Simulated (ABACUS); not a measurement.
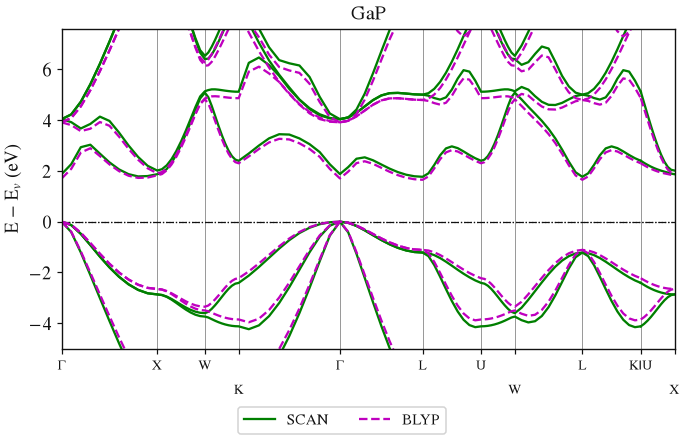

Band structures of zincblende GaP, space group F-43m, 2 atoms in the primitive cell (cubic a = 5.451 Å), by two methods on the same cell. Each is counted from its own valence-band top.

> How do the methods compare?

SCAN gives a gap of 1.77 eV along the path and BLYP gives a gap of 1.65 eV along the path. Over the top 3 filled bands the two differ by 0.22 eV on average.

Settings. SCAN: SG15 ONCV 1.2 PBE, no spin polarisation, no spin-orbit coupling, 1279 eV cutoff, Fermi-Dirac smearing of 0.05 eV (ABACUS). BLYP: PseudoDojo NC SR 0.5 PBE stringent, no spin polarisation, no spin-orbit coupling, 1551 eV cutoff, Fermi-Dirac smearing of 0.05 eV (ABACUS 3.10.1).

The density is read from an earlier self-consistent run, whose mesh may be coarse. The potentials were made for another functional.

Of two timed runs behind this (inputs of 2 atoms), the shorter needed 21 s of wall time and the longer 42 s, on 4 MPI ranks of AMD EPYC 7R43 (Zen 3) or Intel Xeon Platinum 8488C (Sapphire Rapids). The hosts were shared with other jobs, which can slow a run.
